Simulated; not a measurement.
**Li2Se (Fm-3m): converging a phonon calculation**

How do the frequencies of Li2Se (Fm-3m) move with q mesh, k mesh and cutoff?

Main program and level: unnamed code; DFT LDA, scalar-relativistic, plane waves, PAW.

### Step 1. The starting structure

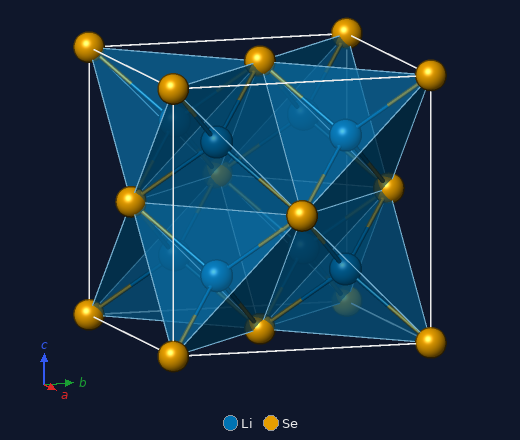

Start, viewed slightly off an axis; lithium blue, selenium orange. This picture shows the conventional cell, with its axes. Some periodic images of atoms are drawn too.

As a file:

```cif
data_structure
_symmetry_space_group_name_H-M 'P 1'
_symmetry_Int_Tables_number 1
_cell_length_a 4.1346
_cell_length_b 4.1346
_cell_length_c 4.1346
_cell_angle_alpha 60.000
_cell_angle_beta 60.000
_cell_angle_gamma 60.000
_cell_volume 49.98
loop_
_atom_site_label
_atom_site_type_symbol
_atom_site_fract_x
_atom_site_fract_y
_atom_site_fract_z
_atom_site_occupancy
Li1 Li 0.25000 0.25000 0.25000 1
Li2 Li 0.75000 0.75000 0.75000 1
Se3 Se 0.00000 0.00000 0.00000 1
```

### Step 2. Tight relaxation

Phonons need a cell at rest on their own settings, so the relaxation is repeated with tight tolerances on forces and stress on the k mesh and occupations of the first response run.

File input.yaml:

```yaml
crystal:
  lattice:
    - [0.0, 2.9236344406, 2.9236344406]
    - [2.9236344406, 0.0, 2.9236344406]
    - [2.9236344406, 2.9236344406, 0.0]
  atoms:
    - { symbol: Li, position: [0.25, 0.25, 0.25] }
    - { symbol: Li, position: [0.75, 0.75, 0.75] }
    - { symbol: Se, position: [0.0, 0.0, 0.0] }
kpoints:
  mp_grid: { grid: [8, 8, 8] }
hamiltonian:
  xc: lda
scf:
  occupations: { method: fixed }
output:
  forces: true
  stress: true
  eigenvalues: true
relax:
  adjacent_minimum: "off"
  f_tol: 0.001
  max_steps: 60
  cell: { stress_tol: 0.01 }
```

Run with:

```bash
> dft run input.yaml --threads 4 --pin off --max-ram 7168MiB --backend cpu --events-out ev --progress --plain --runs-dir out
```

Numbers of over 12 decimals in the logs are rounded to 6 here.

Log:

```text
Engine: dft, aarch64-unknown-linux-gnu
Pseudopotentials: kind: paw
Pseudopotential: Li, paw, valence charge 3, recommended cutoff 420 eV (normal), Li.paw
Pseudopotential: Se, paw, valence charge 16, recommended cutoff 420 eV (normal), Se.paw
Functional definition: SPW92
  exchange = slater_x
  correlation = pw_c
Crystal: 3 atoms, lattice volume = 49.980 Å³
Basis set: ecut = 420 eV, 941 PW (Γ)
[...]
F+E_penalty+E_count = -5790.46509649 eV   max|allowed force component| = 8.095e-17 eV/Å   (the final SCF, on the basis selected at the relaxed cell)
  cell:  # Å, volume = 50.0227 Å³
    - [0, 2.924460, 2.924460]
    - [2.924460, 0, 2.924460]
    - [2.924460, 2.924460, 0]
  atoms:
    - { symbol: Li, position: [0.25, 0.25, 0.25] }
    - { symbol: Li, position: [0.750000, 0.750000, 0.750000] }
    - { symbol: Se, position: [0, 0, 0] }
[key lines of the parts left out:]
SCF converged after 4 iterations
Free energy (F): -5790.465096 eV
Fermi energy:    3.835072 eV
P = ⅓ Tr σ = 0.0091 GPa (0.091 kbar)
```

The job ended after 1.2 s (4 threads of Arm Neoverse V2, shared host; peak memory 0.32 GiB).

Little changed from the start: no atom moved by 0.005 Å and no cell edge by 0.1 %.

Numbers from this step:

```
pressure           : 0.009058 GPa
gap on the k-mesh  : 2.743 eV
volume per atom    : 16.67 Å³
direct gap on mesh : 3.532 eV
```

The forces vanish by symmetry and the pressure is 0.009 GPa, within the tolerances set. The cell now holds 16.67 Å³/atom.

### Step 3. Phonons on a q mesh

Stability and thermal properties need the whole zone. Linear response on a 4×4×4 q mesh gives force constants as far as a supercell of that size would, and the tensors from the zone-centre run are typed in so that the long-range dipole term is interpolated apart.

File input.yaml:

```yaml
crystal:
  lattice:
    - [0.0, 2.9244602819, 2.9244602819]
    - [2.9244602819, 0.0, 2.9244602819]
    - [2.9244602819, 2.9244602819, 0.0]
  atoms:
    - { symbol: Li, position: [0.25, 0.25, 0.25] }
    - { symbol: Li, position: [0.75, 0.75, 0.75] }
    - { symbol: Se, position: [0.0, 0.0, 0.0] }
kpoints:
  mp_grid: { grid: [8, 8, 8] }
hamiltonian:
  xc: lda
scf:
  occupations: { method: fixed }
output:
  eigenvalues: true
phonons:
  method: dfpt
  qmesh: [4, 4, 4]
  temperatures: { t_max: 1000, t_step: 50 }
  qpath:
    path:
      - [[0.0, 0.0, 0.0], [0.5, 0.0, 0.5], [0.625, 0.25, 0.625]]
      - [[0.375, 0.375, 0.75], [0.0, 0.0, 0.0], [0.5, 0.5, 0.5], [0.5, 0.25, 0.75], [0.5, 0.0, 0.5]]
    npoints: 10
  non_analytic_term:
    high_frequency_dielectric_tensor: [[4.4519, 0.0, 0.0], [0.0, 4.4519, 0.0], [0.0, 0.0, 4.4519]]
    born_effective_charges:
      - { species: Li, tensor: [[0.9208, 0.0, 0.0], [0.0, 0.9208, 0.0], [0.0, 0.0, 0.9208]] }
      - { species: Li, tensor: [[0.9208, 0.0, 0.0], [0.0, 0.9208, 0.0], [0.0, 0.0, 0.9208]] }
      - { species: Se, tensor: [[-1.8416, 0.0, 0.0], [0.0, -1.8416, 0.0], [0.0, 0.0, -1.8416]] }
    source: "zone-centre run at this cell"
```

Log:

```text
Warning: phonons: the dynamical matrix that this run interpolates holds no multipole term above the dipole-dipole one, and a site of this crystal is no centre of inversion, so its interpolated transverse optical and acoustic branches and sound speeds can stay off near Gamma, and the density of states and the thermodynamics with them. What a run solves at a wave vector of phonons.qpoints, Gamma apart, where the deck admits one, is free of this, and under fd what a larger phonons.supercell samples
[...]
Crystal: 3 atoms, lattice volume = 50.023 Å³
Basis set: ecut = 420 eV, 941 PW (Γ), exchange–correlation on 60×60×60 points (8 copies of the dense FFT grid, shifted against one another)
Bands: 15, of which v1, the nominal top of the filled ones, is band 11 counted from 1 (10 counted from 0)
Symmetry: 48 space group operations
k-points: 29 of 512
[...]
SCF iter   1: F=—  HF=-5790.475889 eV  |F-HF|=—  |Δ(HF+E_count)|=         —  Δρ=5.59e-3  dr2=5.29e-3  ethr=1.77e-3  ⟨swp⟩=3.8  Hψ=1896  notcnv=0  defer=26
[...]
SCF iter   8: F=-5790.465097 eV  HF=-5790.465097 eV  |F-HF|=1.82e-12  |Δ(HF+E_count)|=  6.73e-11  Δρ=2.74e-8  dr2=1.55e-13  ethr=1.00e-12  ⟨swp⟩=5.2  Hψ=1776  notcnv=0
SCF 1 converged in 8 iterations: F = -5790.465097 eV  dr2 = 1.55e-13
[...]
NSCF: frozen V_eff on 29 k-points
[...]
DFPT response loops at q = (0, 0, 0) (fractional): preconditioner auto → none (the input reference at scf.mixing.eps_inf says where Resta's filter doesn't serve); β = 0.50; Broyden in place of MSR1
[...]
SCF converged after 8 iterations
Free energy (F): -5790.465097 eV
[...]
Internal energy: -5790.465097 eV  (E = F + TS)
E sigma→0 (E₀):  -5790.465097 eV
Fermi energy:    3.835072 eV
[...]
--- Band table (eV; the first three rows and the last of 29) ---
  k-point 0: bands = [... 7 lower, -7.8334, 3.8351, 3.8351, 3.8351, 7.3670, 9.3475, 9.3475, 9.3475]
  k-point 1: bands = [... 7 lower, -7.7790, 3.1075, 3.7276, 3.7276, 7.8643, 9.5975, 9.5975, 9.7983]
  k-point 2: bands = [... 7 lower, -7.6398, 1.8887, 3.5003, 3.5003, 8.4971, 9.9302, 9.9302, 10.8505]
  k-point 28: bands = [... 7 lower, -7.2873, 1.7434, 1.7434, 1.8191, 8.9707, 10.2541, 12.0918, 12.0918]
--- Phonons (Γ-DFPT): 2 representative perturbations + reference (Σ response iterations 6) ---
  ASR residual: 2.336e-5 → 0.000e0 eV/Å²; symmetrization residual: 4.959e-9 eV/Å²
  ASR residual per site (eV/Å²): 3.90e-6 3.90e-6 2.34e-5
  Γ frequencies (cm⁻¹): 0.00 0.00 0.00 302.21 302.21 302.21 364.38 364.38 364.38
--- Phonons (arbitrary-q DFPT): 8 irreducible q on the 4×4×4 mesh ---
  q = [0.0000, 0.0000, 0.0000] (star 1, of the zone-centre solve; hermiticity 2.50e-9, symmetrization 1.83e-11): -0.00 -0.00 -0.00 302.21 302.21 302.21 364.38 364.38 364.38
  q = [0.0000, 0.0000, 0.2500] (star 8, 2 solved perturbations on 288 of 512 k-point pairs; hermiticity 9.06e-8, symmetrization 1.05e-11): 63.63 63.63 112.58 311.84 311.84 336.35 351.17 351.17 406.66
[...]
q = [0.0000, 0.2500, 0.2500] (star 6, 4 solved perturbations in 528 linear systems a pass and spin channel, the states on 164 of 512 k-point pairs; hermiticity 8.96e-8, symmetrization 6.42e-13): 81.38 81.38 116.93 285.79 285.79 317.14 366.07 366.07 431.45
[...]
sum rule: each row above includes the acoustic sum rule's correction from the zone centre's row sums; it moved no ω² by more than (0.39 cm⁻¹)²
  mesh force constants: q→R imaginary residual 2.14e-18; ASR residual 2.336e-5 → 0.000e0 eV/Å²; symmetrization residual 2.665e-15 eV/Å²
  interpolated dispersion: 63 rows × 9 modes
  density of states and harmonic sums: on the 20×20×20 q-mesh, interpolated from the force constants of a 4×4×4 supercell (with the dipole–dipole term of supplied tensors)
  largest difference from the sums on the solved wave vectors: F 1.21e-2 eV, S 1.61e-5 and C_V 3.99e-6 eV/K
  zero-point energy: 0.146714 eV/cell   skipped modes (ω ≤ 0): 3   left out of the sums: 4.17e-5 of the cell's modes: C_V's classical limit lies that fraction below 3 k_B per atom; for a crystal, a wire or a layer, F and S can be off by more, and a phonons.interpolated_qmesh denser along its periods is the remedy for the sampling
```

It took 78 s on 4 threads; peak memory 1.1 GiB; 5.1 min of CPU time.

Reading the cycles: dr2 is the Hartree energy of the density residual (eV), the measure of convergence; HF is the Harris–Foulkes estimate of the energy, which meets the free energy F at convergence.

This step gave:

```yaml
sum_rule_residual_before_enforcement: 2.34e-5 eV/Å²
lowest_frequency_on_the_path: 0 cm⁻¹
point_group: m-3m
highest_frequency_on_the_path_or_at_a_solved_wavevector: 474.7 cm⁻¹
mean_frequency: 263 cm⁻¹
debye_temperature_second_moment: 534 K
logarithmic_mean_frequency: 229.5 cm⁻¹
highest_optical_mode_at_the_zone_centre_no_lo_to_term: 364.4 cm⁻¹
lowest_optical_zone_centre_mode: 302.2 cm⁻¹
lowest_mode_on_the_q_mesh_acoustic_modes_at_gamma_apart: 63.63 cm⁻¹
zero_point_energy_per_atom: 48.9 meV
heat_capacity_at_300_k: 21.49 J/(mol atoms K)
vibrational_entropy_at_300_k: 24.40 J/(mol atoms K)
edges_of_the_widest_gap_between_branches_on_path_and_mesh: 155.4, 257.1 cm⁻¹
```

Frequencies (cm⁻¹) solved at each irreducible wavevector; negative means imaginary. Frequencies by wavevector, by row:

```csv
q in reciprocal lattice units,star,mode 1,mode 2,mode 3,mode 4,mode 5,mode 6,mode 7,mode 8,mode 9
0 0 0,1,0,0,0,302.2,302.2,302.2,364.4,364.4,364.4
0 0 0.25,8,63.6,63.6,112.6,311.8,311.8,336.4,351.2,351.2,406.7
0 0 -0.5,4,85.2,85.2,155.4,327.2,330.3,330.3,331.1,331.1,403.7
0 0.25 0.25,6,81.4,81.4,116.9,285.8,285.8,317.1,366.1,366.1,431.4
0 0.25 -0.5,24,103.3,117.5,146.2,280.8,286.1,292.2,361.7,364.9,434
0 0.25 -0.25,12,92.5,110.3,138.7,276.3,313.3,324.7,344.4,355.6,417.1
0 -0.5 -0.5,3,117.7,117.7,153.7,261,265.9,265.9,369.8,369.8,474.7
0.25 -0.5 -0.25,6,126.3,135.4,135.4,257.1,269.8,323.1,323.1,393.9,431.4
```

Interpolated from a 4×4×4 q mesh, with the LO-TO term (at Γ the limit along the path; where Γ stands inside the path, tables give the limit on arrival). Phonon branches along the path, in cm⁻¹:

```csv
point,branch 1,branch 2,branch 3,branch 4,branch 5,branch 6,branch 7,branch 8,branch 9
Γ,0,0,0,302,302,364,364,364,394
X,118,118,154,261,266,266,370,370,475
U,111,136,141,263,281,286,363,366,446
jump to K,111,136,141,263,281,286,363,366,446
Γ,0,0,0,302,302,364,364,364,394
L,85,85,155,327,330,330,331,331,404
W,126,135,135,257,270,323,323,394,431
X,118,118,154,261,266,266,370,370,475
```

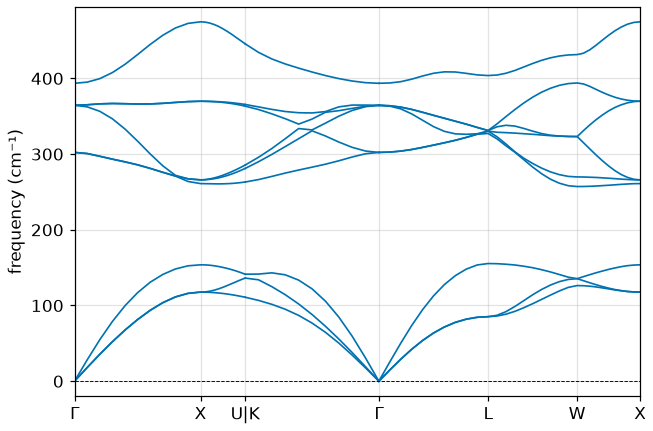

Phonon branches along the path.

Symmetry leaves 8 wavevectors to solve. The lowest mode among them, the acoustic zeros apart, lies at q = (0, 0, 0.25) and is real, 63.6 cm⁻¹.

### Step 4. Another q mesh, q mesh 2×2×2

The q mesh is changed to 2×2×2, to see how far the force constants must reach.

input.yaml, as its differences from that of step 3:

```diff
@@ -19,3 +19,3 @@
   method: dfpt
-  qmesh: [4, 4, 4]
+  qmesh: [2, 2, 2]
   temperatures: { t_max: 1000, t_step: 50 }
```

Log:

```text
[...]
Crystal: 3 atoms, lattice volume = 50.023 Å³
Basis set: ecut = 420 eV, 941 PW (Γ), exchange–correlation on 60×60×60 points (8 copies of the dense FFT grid, shifted against one another)
Bands: 15, of which v1, the nominal top of the filled ones, is band 11 counted from 1 (10 counted from 0)
Symmetry: 48 space group operations
k-points: 29 of 512
[...]
SCF iter   1: F=—  HF=-5790.475889 eV  |F-HF|=—  |Δ(HF+E_count)|=         —  Δρ=5.59e-3  dr2=5.29e-3  ethr=1.77e-3  ⟨swp⟩=3.8  Hψ=1896  notcnv=0  defer=26
[...]
SCF iter   8: F=-5790.465097 eV  HF=-5790.465097 eV  |F-HF|=1.82e-12  |Δ(HF+E_count)|=  6.73e-11  Δρ=2.74e-8  dr2=1.55e-13  ethr=1.00e-12  ⟨swp⟩=5.2  Hψ=1776  notcnv=0
SCF 1 converged in 8 iterations: F = -5790.465097 eV  dr2 = 1.55e-13
[...]
SCF converged after 8 iterations
Free energy (F): -5790.465097 eV
[...]
Internal energy: -5790.465097 eV  (E = F + TS)
E sigma→0 (E₀):  -5790.465097 eV
Fermi energy:    3.835072 eV
[...]
--- Band table (eV; the first three rows and the last of 29) ---
  k-point 0: bands = [... 7 lower, -7.8334, 3.8351, 3.8351, 3.8351, 7.3670, 9.3475, 9.3475, 9.3475]
  k-point 1: bands = [... 7 lower, -7.7790, 3.1075, 3.7276, 3.7276, 7.8643, 9.5975, 9.5975, 9.7983]
  k-point 2: bands = [... 7 lower, -7.6398, 1.8887, 3.5003, 3.5003, 8.4971, 9.9302, 9.9302, 10.8505]
  k-point 28: bands = [... 7 lower, -7.2873, 1.7434, 1.7434, 1.8191, 8.9707, 10.2541, 12.0918, 12.0918]
[...]
ASR residual: 2.336e-5 → 0.000e0 eV/Å²; symmetrization residual: 4.959e-9 eV/Å²
  ASR residual per site (eV/Å²): 3.90e-6 3.90e-6 2.34e-5
  Γ frequencies (cm⁻¹): 0.00 0.00 0.00 302.21 302.21 302.21 364.38 364.38 364.38
--- Phonons (arbitrary-q DFPT): 3 irreducible q on the 2×2×2 mesh ---
[...]
interpolated dispersion: 63 rows × 9 modes
[...]
```

Elapsed: 13 s, on 4 threads; peak memory 0.59 GiB.

Numbers from this step:

| Item | Value |
| --- | --- |
| mean frequency | 263.8 cm⁻¹ |
| Debye temperature (second moment) | 536 K |
| logarithmic mean frequency | 230 cm⁻¹ |
| lowest mode on the q mesh (acoustic modes at Γ apart) | 85.23 cm⁻¹ |
| zero-point energy per atom | 49.06 meV |
| heat capacity at 300 K | 21.46 J/(mol atoms K) |
| vibrational entropy at 300 K | 24.36 J/(mol atoms K) |
| edges of the widest gap between branches, on path and mesh | 155.4, 247.4 cm⁻¹ |

Frequencies (cm⁻¹) solved at each irreducible wavevector; negative means imaginary. Frequencies by wavevector, by row:

```csv
q in reciprocal lattice units,star,mode 1,mode 2,mode 3,mode 4,mode 5,mode 6,mode 7,mode 8,mode 9
0 0 0,1,0,0,0,302.2,302.2,302.2,364.4,364.4,364.4
0 0 -0.5,4,85.2,85.2,155.4,327.2,330.3,330.3,331.1,331.1,403.7
0 -0.5 -0.5,3,117.7,117.7,153.7,261,265.9,265.9,369.8,369.8,474.7
```

Interpolated from a 2×2×2 q mesh, rough between the solved points, with the LO-TO term (at Γ the limit along the path; where Γ stands inside the path, tables give the limit on arrival). The phonon branches at the labelled points (cm⁻¹):

```csv
point,branch 1,branch 2,branch 3,branch 4,branch 5,branch 6,branch 7,branch 8,branch 9
Γ,0,0,0,302,302,364,364,364,394
X,118,118,154,261,266,266,370,370,475
U,111,133,140,255,277,297,367,377,448
jump to K,111,133,140,255,277,297,367,377,448
Γ,0,0,0,302,302,364,364,364,394
L,85,85,155,327,330,330,331,331,404
W,123,133,133,247,278,325,325,415,430
X,118,118,154,261,266,266,370,370,475
```

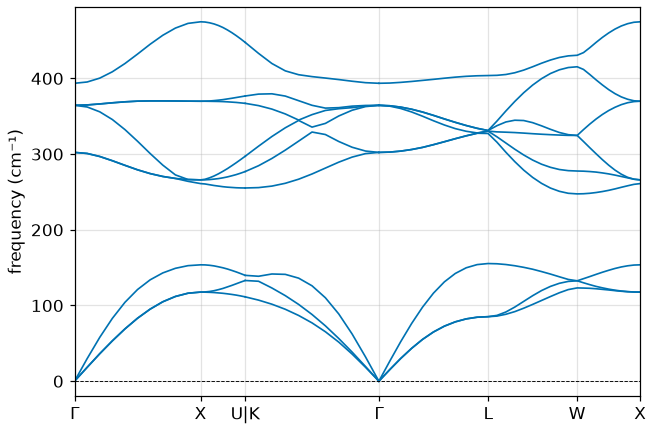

Phonon branches along the path.

The mean frequency is 263.8 cm⁻¹, +0.8 cm⁻¹ against the base run.

On this path the spectrum ends at 475 cm⁻¹ (at X). No branch goes imaginary on this path.

### Step 5. Another q mesh, k-mesh 9×9×9, q mesh 3×3×3

The q mesh is changed to 3×3×3, to see how far the force constants must reach; the k mesh is 9×9×9, against 8×8×8 in the base run, so that the q mesh divides it.

input.yaml, as its differences from that of step 4:

```diff
@@ -10,3 +10,3 @@
 kpoints:
-  mp_grid: { grid: [8, 8, 8] }
+  mp_grid: { grid: [9, 9, 9] }
 hamiltonian:
@@ -19,3 +19,3 @@
   method: dfpt
-  qmesh: [2, 2, 2]
+  qmesh: [3, 3, 3]
   temperatures: { t_max: 1000, t_step: 50 }
```

Log:

```text
[...]
Crystal: 3 atoms, lattice volume = 50.023 Å³
Basis set: ecut = 420 eV, 941 PW (Γ), exchange–correlation on 60×60×60 points (8 copies of the dense FFT grid, shifted against one another)
Bands: 15, of which v1, the nominal top of the filled ones, is band 11 counted from 1 (10 counted from 0)
Symmetry: 48 space group operations
k-points: 35 of 729
[...]
k-point 34: bands = [... 7 lower, -7.2976, 1.4788, 1.8444, 2.0930, 8.8380, 10.3171, 11.6866, 12.7681]
[...]
ASR residual: 2.436e-5 → 0.000e0 eV/Å²; symmetrization residual: 5.844e-8 eV/Å²
  ASR residual per site (eV/Å²): 3.35e-6 3.35e-6 2.44e-5
  Γ frequencies (cm⁻¹): 0.00 0.00 0.00 302.22 302.22 302.22 364.38 364.38 364.38
--- Phonons (arbitrary-q DFPT): 4 irreducible q on the 3×3×3 mesh ---
[...]
interpolated dispersion: 63 rows × 9 modes
[...]
[key lines of the parts left out:]
SCF converged after 8 iterations
Free energy (F): -5790.465118 eV
Fermi energy:    3.835044 eV
```

It took 46 s on 4 threads; peak memory 0.97 GiB.

Numbers from this step:

```yaml
gap_on_the_k_mesh: 2.832 eV
sum_rule_residual_before_enforcement: 2.44e-5 eV/Å²
highest_frequency_on_the_path_or_at_a_solved_wavevector: 473.3 cm⁻¹
mean_frequency: 262.9 cm⁻¹
debye_temperature_second_moment: 534 K
logarithmic_mean_frequency: 228.9 cm⁻¹
lowest_mode_on_the_q_mesh_acoustic_modes_at_gamma_apart: 75.86 cm⁻¹
zero_point_energy_per_atom: 48.9 meV
heat_capacity_at_300_k: 21.48 J/(mol atoms K)
vibrational_entropy_at_300_k: 24.46 J/(mol atoms K)
edges_of_the_widest_gap_between_branches_on_path_and_mesh: 157.2, 253.1 cm⁻¹
```

The mean frequency is 262.9 cm⁻¹, -0.1 cm⁻¹ against the base run, whose k mesh differs too.

(Part 1 of 3 ends here.)

[Logs are printed without paths, hosts, clocks, repeated set-up lines and the standing remarks that a program may print on its own settings, such as how far it seeks lower states.]

[Hosts, paths, dates, database ids (printed as entryN), source tags and the programs' standing remarks are cut or masked in the printed files.]
